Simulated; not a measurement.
# Ir: biaxial against axial strain, part 3 of 3

Aim: for Ir, map the energy over biaxial and axial strain.

DFT PBE, scalar-relativistic, plane waves, PAW. Earlier steps stand in the parts before.

## (20) At p = 0.025, q = -0.050

Input file input.yaml:

```yaml
crystal:
  lattice:
    - [0.0, 1.9676925, 1.823715]
    - [1.9676925, 0.0, 1.823715]
    - [1.9676925, 1.9676925, 0.0]
  atoms:
    - { symbol: Ir, position: [0.0, 0.0, 0.0] }
basis:
  ecutwfc: 300.0
kpoints:
  mp_grid: { grid: [22, 22, 22] }
hamiltonian:
  xc: pbe
scf:
  occupations: { method: gaussian, width: 0.15 }
output:
  forces: true
  stress: true
  eigenvalues: true
```

Command:

```sh
dft run input.yaml --threads 1 --pin off --max-ram 2560MiB --backend cpu --events-out ev --progress --plain --runs-dir out
```

The program printed, cut to the lines that bear on the results:

```text
[...]
SCF converged after 6 iterations
Free energy (F): -11935.073832 eV
[...]
E sigma→0 (E₀):  -11935.067836 eV
Entropy (-TS):   -0.011992 eV (-11.992 meV/atom)
Fermi energy:    25.842653 eV
[...]
--- Forces (eV/Å), atoms counted from 1 ---
  atom   1  Ir    -0.00000000     0.00000000    -0.00000000
[...]
--- Stress (GPa, compression-positive) ---
        1.766810       0.000000      -0.000000
        0.000000       1.766810      -0.000000
       -0.000000      -0.000000      29.424619
  P = ⅓ Tr σ = 10.9861 GPa (109.861 kbar)
--- Band table (eV; the first three rows and the last of 834) ---
  k-point 0: bands = ["-67.0792", "-23.5453", "-23.5453", "-23.4705", "14.7475", "21.7095", "21.7095", "22.6489", "24.0101", "25.2747", "39.5925", "44.2173", "44.2173"]
[...]
```

It took 7.4 s on 1 thread of Intel Xeon Platinum 8259CL at 2.50GHz (Skylake/Cascade Lake), shared host; peak memory 0.41 GiB.

## (21) Point p = 0.025, q = 0.000

Changes to input.yaml since step 20:

```diff
@@ -2,4 +2,4 @@
   lattice:
-    - [0.0, 1.9676925, 1.823715]
-    - [1.9676925, 0.0, 1.823715]
+    - [0.0, 1.9676925, 1.9197]
+    - [1.9676925, 0.0, 1.9197]
     - [1.9676925, 1.9676925, 0.0]
```

Command:

```sh
dft run input.yaml --threads 1 --pin off --max-ram 2560MiB --backend cpu --events-out ev --progress --plain --runs-dir out
```

The program printed, cut to the lines that bear on the results:

```text
[...]
SCF converged after 6 iterations
Free energy (F): -11935.130310 eV
[...]
E sigma→0 (E₀):  -11935.123750 eV
Entropy (-TS):   -0.013119 eV (-13.119 meV/atom)
Fermi energy:    24.226388 eV
[...]
--- Forces (eV/Å), atoms counted from 1 ---
  atom   1  Ir    -0.00000000    -0.00000000    -0.00000000
[...]
--- Stress (GPa, compression-positive) ---
      -11.434799       0.000000      -0.000000
        0.000000     -11.434799      -0.000000
       -0.000000      -0.000000      -3.444471
  P = ⅓ Tr σ = -8.7714 GPa (-87.714 kbar)
--- Band table (eV; the first three rows and the last of 834) ---
  k-point 0: bands = ["-68.5728", "-25.0684", "-25.0684", "-25.0494", "13.6577", "20.5526", "20.5526", "20.8535", "22.9325", "23.3204", "38.0141", "43.0046", "43.0046"]
[...]
```

Wall time 7.8 s (1 thread of Intel Xeon Platinum 8259CL at 2.50GHz (Skylake/Cascade Lake), shared host); peak memory 0.43 GiB.

## (22) At p = 0.025, q = 0.050

Changes to input.yaml since step 21:

```diff
@@ -2,4 +2,4 @@
   lattice:
-    - [0.0, 1.9676925, 1.9197]
-    - [1.9676925, 0.0, 1.9197]
+    - [0.0, 1.9676925, 2.015685]
+    - [1.9676925, 0.0, 2.015685]
     - [1.9676925, 1.9676925, 0.0]
```

Command:

```sh
dft run input.yaml --threads 1 --pin off --max-ram 2560MiB --backend cpu --events-out ev --progress --plain --runs-dir out
```

The program printed, cut to the lines that bear on the results:

```text
Warning: basis.ecutwfc = 300 eV is below the records' recommended 420 eV, and the density's cutoff is lower with it unless basis.ecutrho_ratio is high enough to keep the records' density cutoff: compare with a run at a higher cutoff
Warning: RAYON_NUM_THREADS=1 ignored (pool sized by the plan → 1); use --threads N
[...]
[... 3 set-up lines as earlier in the session ...]
[...]
Crystal: 1 atoms, lattice volume = 15.609 Å³
[...]
E sigma→0 (E₀):  -11935.050763 eV
Entropy (-TS):   -0.014136 eV (-14.136 meV/atom)
Fermi energy:    22.753534 eV
[...]
--- Forces (eV/Å), atoms counted from 1 ---
  atom   1  Ir     0.00000000     0.00000000     0.00000000
[...]
--- Stress (GPa, compression-positive) ---
      -19.705363       0.000000       0.000000
        0.000000     -19.705363       0.000000
        0.000000       0.000000     -26.359954
  P = ⅓ Tr σ = -21.9236 GPa (-219.236 kbar)
--- Band table (eV; the first three rows and the last of 834) ---
  k-point 0: bands = ["-69.9145", "-26.4475", "-26.4311", "-26.4311", "12.6827", "19.2577", "19.5455", "19.5455", "21.5547", "21.9179", "36.6493", "41.1955", "41.8391"]
[...]
```

It took 9.1 s on 1 thread of Intel Xeon Platinum 8259CL at 2.50GHz (Skylake/Cascade Lake), shared host; peak memory 0.44 GiB.

## (23) At p = 0.050, q = -0.025

Changes to input.yaml since step 22:

```diff
@@ -2,5 +2,5 @@
   lattice:
-    - [0.0, 1.9676925, 2.015685]
-    - [1.9676925, 0.0, 2.015685]
-    - [1.9676925, 1.9676925, 0.0]
+    - [0.0, 2.015685, 1.8717075]
+    - [2.015685, 0.0, 1.8717075]
+    - [2.015685, 2.015685, 0.0]
   atoms:
```

Command:

```sh
dft run input.yaml --threads 1 --pin off --max-ram 2560MiB --backend cpu --events-out ev --progress --plain --runs-dir out
```

The program printed, cut to the lines that bear on the results:

```text
[...]
SCF converged after 6 iterations
Free energy (F): -11935.059149 eV
[...]
E sigma→0 (E₀):  -11935.052422 eV
Entropy (-TS):   -0.013455 eV (-13.455 meV/atom)
Fermi energy:    23.517204 eV
[...]
--- Forces (eV/Å), atoms counted from 1 ---
  atom   1  Ir    -0.00000000     0.00000000     0.00000000
[...]
--- Stress (GPa, compression-positive) ---
      -21.422024       0.000000       0.000000
        0.000000     -21.422024       0.000000
        0.000000       0.000000      -0.014043
  P = ⅓ Tr σ = -14.2860 GPa (-142.860 kbar)
--- Band table (eV; the first three rows and the last of 834) ---
  k-point 0: bands = ["-69.1973", "-25.7238", "-25.7238", "-25.6662", "13.1953", "19.8377", "19.8377", "20.6677", "21.8988", "22.9654", "37.4518", "41.7832", "41.7832"]
[...]
```

Run time: 14 s. Hardware: 1 thread of Intel Xeon Platinum 8259CL at 2.50GHz (Skylake/Cascade Lake), shared host; peak memory 0.44 GiB.

## (24) p = 0.050, q = 0.025

Changes to input.yaml since step 23:

```diff
@@ -2,4 +2,4 @@
   lattice:
-    - [0.0, 2.015685, 1.8717075]
-    - [2.015685, 0.0, 1.8717075]
+    - [0.0, 2.015685, 1.9676925]
+    - [2.015685, 0.0, 1.9676925]
     - [2.015685, 2.015685, 0.0]
```

Command:

```sh
dft run input.yaml --threads 1 --pin off --max-ram 2560MiB --backend cpu --events-out ev --progress --plain --runs-dir out
```

The program printed, cut to the lines that bear on the results:

```text
Warning: basis.ecutwfc = 300 eV is below the records' recommended 420 eV, and the density's cutoff is lower with it unless basis.ecutrho_ratio is high enough to keep the records' density cutoff: compare with a run at a higher cutoff
Warning: RAYON_NUM_THREADS=1 ignored (pool sized by the plan → 1); use --threads N
[...]
[... 3 set-up lines as earlier in the session ...]
[...]
Crystal: 1 atoms, lattice volume = 15.989 Å³
[...]
E sigma→0 (E₀):  -11934.992175 eV
Entropy (-TS):   -0.014709 eV (-14.709 meV/atom)
Fermi energy:    22.051097 eV
[...]
--- Forces (eV/Å), atoms counted from 1 ---
  atom   1  Ir     0.00000000     0.00000000     0.00000000
[...]
--- Stress (GPa, compression-positive) ---
      -29.084675       0.000000       0.000000
        0.000000     -29.084675       0.000000
        0.000000       0.000000     -23.031915
  P = ⅓ Tr σ = -27.0671 GPa (-270.671 kbar)
--- Band table (eV; the first three rows and the last of 834) ---
  k-point 0: bands = ["-70.5544", "-27.0982", "-27.0982", "-27.0795", "12.2206", "18.7857", "18.7857", "19.0431", "20.9051", "21.2379", "35.9929", "40.6274", "40.6274"]
[...]
```

Run time: 7.7 s. Hardware: 1 thread of Intel Xeon Platinum 8259CL at 2.50GHz (Skylake/Cascade Lake), shared host; peak memory 0.45 GiB.

## (25) Point p = -0.025, q = -0.025

Changes to input.yaml since step 24:

```diff
@@ -2,5 +2,5 @@
   lattice:
-    - [0.0, 2.015685, 1.9676925]
-    - [2.015685, 0.0, 1.9676925]
-    - [2.015685, 2.015685, 0.0]
+    - [0.0, 1.8717075, 1.8717075]
+    - [1.8717075, 0.0, 1.8717075]
+    - [1.8717075, 1.8717075, 0.0]
   atoms:
```

Command:

```sh
dft run input.yaml --threads 1 --pin off --max-ram 2560MiB --backend cpu --events-out ev --progress --plain --runs-dir out
```

The program printed, cut to the lines that bear on the results:

```text
[...]
SCF converged after 6 iterations
Free energy (F): -11934.969733 eV
[...]
E sigma→0 (E₀):  -11934.964332 eV
Entropy (-TS):   -0.010802 eV (-10.802 meV/atom)
Fermi energy:    28.350134 eV
[...]
--- Forces (eV/Å), atoms counted from 1 ---
  atom   1  Ir    -0.00000000     0.00000000     0.00000000
[...]
--- Stress (GPa, compression-positive) ---
       46.317306       0.000000       0.000000
        0.000000      46.317306      -0.000000
       -0.000000       0.000000      46.317306
  P = ⅓ Tr σ = 46.3173 GPa (463.173 kbar)
--- Band table (eV; the first three rows and the last of 328) ---
  k-point 0: bands = ["-64.8321", "-21.1965", "-21.1965", "-21.1965", "16.4326", "23.9963", "23.9963", "23.9963", "27.0246", "27.0246", "41.7297", "47.6738", "47.6738"]
[...]
```

Run time: 3.7 s. Hardware: 1 thread of Intel Xeon Platinum 8259CL at 2.50GHz (Skylake/Cascade Lake), shared host; peak memory 0.35 GiB.

## (26) At p = -0.025, q = 0.025

Changes to input.yaml since step 25:

```diff
@@ -2,4 +2,4 @@
   lattice:
-    - [0.0, 1.8717075, 1.8717075]
-    - [1.8717075, 0.0, 1.8717075]
+    - [0.0, 1.8717075, 1.9676925]
+    - [1.8717075, 0.0, 1.9676925]
     - [1.8717075, 1.8717075, 0.0]
```

Command:

```sh
dft run input.yaml --threads 1 --pin off --max-ram 2560MiB --backend cpu --events-out ev --progress --plain --runs-dir out
```

The program printed, cut to the lines that bear on the results:

```text
[...]
SCF converged after 6 iterations
Free energy (F): -11935.075745 eV
[...]
E sigma→0 (E₀):  -11935.070020 eV
Entropy (-TS):   -0.011449 eV (-11.449 meV/atom)
Fermi energy:    26.641910 eV
[...]
--- Forces (eV/Å), atoms counted from 1 ---
  atom   1  Ir     0.00000000     0.00000000    -0.00000000
[...]
--- Stress (GPa, compression-positive) ---
       28.000231       0.000000       0.000000
        0.000000      28.000231       0.000000
        0.000000       0.000000       6.592717
  P = ⅓ Tr σ = 20.8644 GPa (208.644 kbar)
--- Band table (eV; the first three rows and the last of 834) ---
  k-point 0: bands = ["-66.3691", "-22.8215", "-22.7753", "-22.7753", "15.2776", "22.1668", "22.8703", "22.8703", "24.9337", "25.8651", "40.2474", "44.8236", "46.4148"]
[...]
```

Wall time 8 s (1 thread of Intel Xeon Platinum 8259CL at 2.50GHz (Skylake/Cascade Lake), shared host); peak memory 0.4 GiB.

## (27) p = 0.025, q = -0.025

Changes to input.yaml since step 26:

```diff
@@ -2,5 +2,5 @@
   lattice:
-    - [0.0, 1.8717075, 1.9676925]
-    - [1.8717075, 0.0, 1.9676925]
-    - [1.8717075, 1.8717075, 0.0]
+    - [0.0, 1.9676925, 1.8717075]
+    - [1.9676925, 0.0, 1.8717075]
+    - [1.9676925, 1.9676925, 0.0]
   atoms:
```

Command:

```sh
dft run input.yaml --threads 1 --pin off --max-ram 2560MiB --backend cpu --events-out ev --progress --plain --runs-dir out
```

The program printed, cut to the lines that bear on the results:

```text
[...]
SCF converged after 6 iterations
Free energy (F): -11935.121375 eV
[...]
E sigma→0 (E₀):  -11935.115173 eV
Entropy (-TS):   -0.012404 eV (-12.404 meV/atom)
Fermi energy:    25.015367 eV
[...]
--- Forces (eV/Å), atoms counted from 1 ---
  atom   1  Ir     0.00000000     0.00000000    -0.00000000
[...]
--- Stress (GPa, compression-positive) ---
       -5.554328       0.000000       0.000000
        0.000000      -5.554328       0.000000
        0.000000       0.000000      11.793242
  P = ⅓ Tr σ = 0.2282 GPa (2.282 kbar)
--- Band table (eV; the first three rows and the last of 834) ---
  k-point 0: bands = ["-67.8461", "-24.3283", "-24.3283", "-24.2882", "14.1868", "21.1094", "21.1094", "21.7242", "23.4633", "24.2613", "38.7738", "43.6038", "43.6038"]
[...]
```

It took 9 s on 1 thread of Intel Xeon Platinum 8259CL at 2.50GHz (Skylake/Cascade Lake), shared host; peak memory 0.44 GiB.

## (28) At p = 0.025, q = 0.025

Changes to input.yaml since step 27:

```diff
@@ -2,4 +2,4 @@
   lattice:
-    - [0.0, 1.9676925, 1.8717075]
-    - [1.9676925, 0.0, 1.8717075]
+    - [0.0, 1.9676925, 1.9676925]
+    - [1.9676925, 0.0, 1.9676925]
     - [1.9676925, 1.9676925, 0.0]
```

Command:

```sh
dft run input.yaml --threads 1 --pin off --max-ram 2560MiB --backend cpu --events-out ev --progress --plain --runs-dir out
```

The program printed, cut to the lines that bear on the results:

```text
[...]
SCF converged after 6 iterations
Free energy (F): -11935.107579 eV
[...]
E sigma→0 (E₀):  -11935.100673 eV
Entropy (-TS):   -0.013810 eV (-13.810 meV/atom)
Fermi energy:    23.473235 eV
[...]
--- Forces (eV/Å), atoms counted from 1 ---
  atom   1  Ir     0.00000000     0.00000000    -0.00000000
[...]
--- Stress (GPa, compression-positive) ---
      -16.085696       0.000000       0.000000
        0.000000     -16.085696       0.000000
       -0.000000      -0.000000     -16.085696
  P = ⅓ Tr σ = -16.0857 GPa (-160.857 kbar)
--- Band table (eV; the first three rows and the last of 328) ---
  k-point 0: bands = ["-69.2610", "-25.7681", "-25.7681", "-25.7681", "13.1571", "20.0327", "20.0327", "20.0327", "22.4177", "22.4177", "37.3076", "42.4171", "42.4171"]
[...]
```

It took 5.5 s on 1 thread of Intel Xeon Platinum 8259CL at 2.50GHz (Skylake/Cascade Lake), shared host; peak memory 0.37 GiB.

## (29) The scan collected

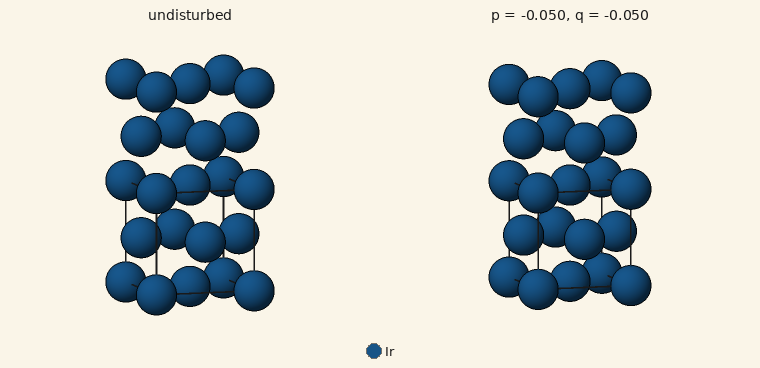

The undisturbed cell and the costliest point of the scan, at one scale, with neighbouring cells.

Energy above the undisturbed cell in meV/atom; points alike by symmetry are filled in, and a dash was not computed:

```csv
p \ q,-0.050,-0.025,0.000,0.025,0.050
-0.050,606.4,437.3,322.3,254.1,225.2
-0.025,292.4,169.3,95.6,63.3,65.2
0.000,121.1,38.8,0.0,-2.2,26.3
0.025,65.2,17.7,8.7,31.5,81.2
0.050,97.6,79.9,95.7,139.5,206.5
```

Pressure in GPa:

```csv
p \ q,-0.050,-0.025,0.000,0.025,0.050
-0.050,98.9,79.7,63.1,48.7,36.7
-0.025,62.3,46.3,32.5,20.9,11.3
0.000,33.2,20.0,8.8,-0.5,-8.1
0.025,11.0,0.2,-8.8,-16.1,-21.9
0.050,-5.6,-14.3,-21.4,-27.1,-31.6
```

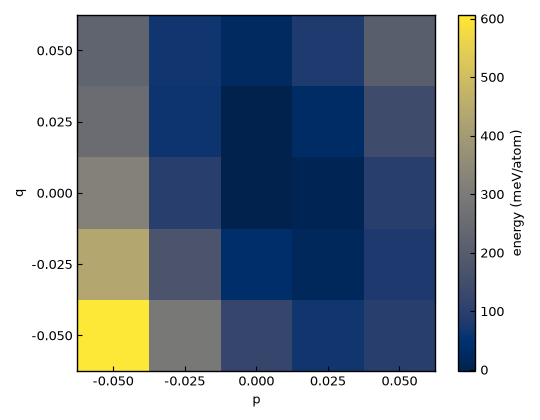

The energy map; blank cells were not computed.

## (30) Summary of results

The summary covers parts 1 to 3.

| quantity | value |
| --- | --- |
| highest point | 606.4 meV/atom at (p, q) = (-0.050, -0.050) |
| lowest point away from the origin | -2.2 meV/atom at (0.000, 0.025) |

Cutoff, mesh or smearing here differ from converged choices, so read the numbers with care. Of the points run, the lowest is (0.000, 0.025), 2.2 meV/atom below the undisturbed cell, which was taken as given and not relaxed at this level. At |p| = |q| = 0.050, points where p and q have the same sign cost 406.4 meV/atom on average, those of opposite sign 161.4: stretching in the plane is cheaper with a contraction along z. The runs treat Ir without spin-orbit coupling. The settings are coarse, so take the values as rough.
